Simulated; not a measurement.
# Formation energy of Cl_i in Li₂CdCl₄

A Cl interstitial, placed in a void with 4 neighbours (Cl_i) in Li₂CdCl₄ (Imma), in a supercell of 56 atoms. The energies are r²SCAN results of an electronic-structure code, at geometries from PBEsol. Formation energies are given with chemical potentials of the pure elements. For Cl this is the Cl-rich limit, where the defect costs the least; other conditions shift all charge states alike. Each straight piece belongs to one charge state, whose charge is the slope; dots mark the transition levels.

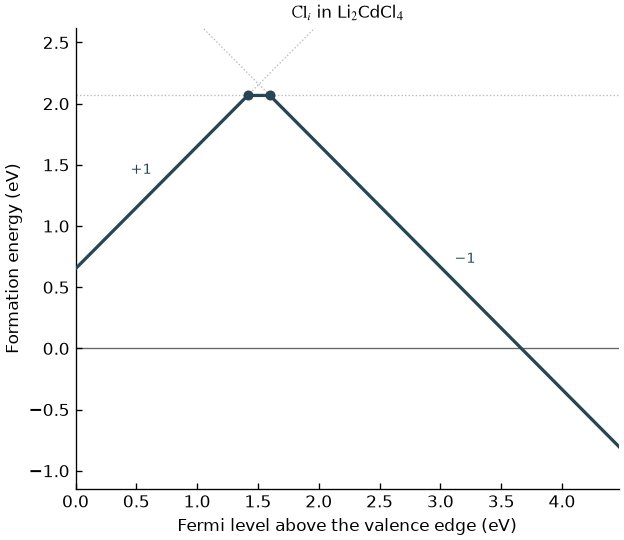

From the valence edge to the conduction edge the lowest charge state goes +1 → 0 → −1. The transition levels are ε(+1/0) = 1.42 eV and ε(0/−1) = 1.60 eV above the valence edge. The formation energy is negative above about 3.7 eV; the crystal would take up the defect until the Fermi level leaves that range.

Charge states from +1 to −1 were run. Only this site was run; in some charge states another one may be lower. The corrections for finite cell size reach 0.40 eV. The gap is 4.47 eV in r²SCAN, as a rule still less than the measured one. The host's structure is taken as given; whether Li₂CdCl₄ has it at room conditions isn't tested.

Values given without a source come from calculations.

Measured cost of this study's runs, whether or not they are used above, all on 4 threads of Arm Neoverse V2, shared host:

| run | level | formula | atoms | charge | k-mesh | cutoff | wall time |
| --- | --- | --- | --- | --- | --- | --- | --- |
| SCF | r2SCAN | Li16Cd8Cl33 | 57 | -1 | 1×1×1 | 500 eV | 35 s |
| SCF and fields at the nuclei | r2SCAN, spin-polarised | Li16Cd8Cl33 | 57 | 0 | 1×1×1 | 500 eV | 2 min |
| SCF | r2SCAN | Li16Cd8Cl33 | 57 | +1 | 1×1×1 | 500 eV | 36 s |
| SCF | r2SCAN | Li2CdCl4 | 56 | 0 | 1×1×1 | 500 eV | 26 s |
| SCF and bands | r2SCAN | Li2CdCl4 | 14 | 0 | 5×5×5 | 500 eV | 37 s |
| place-levels (post-processing) | r2SCAN | Li16Cd8Cl33 | 57 | 0 | – | – | 0.18 s |

Each time is that of one step. Some steps read the files of earlier runs, which need not all be listed here.
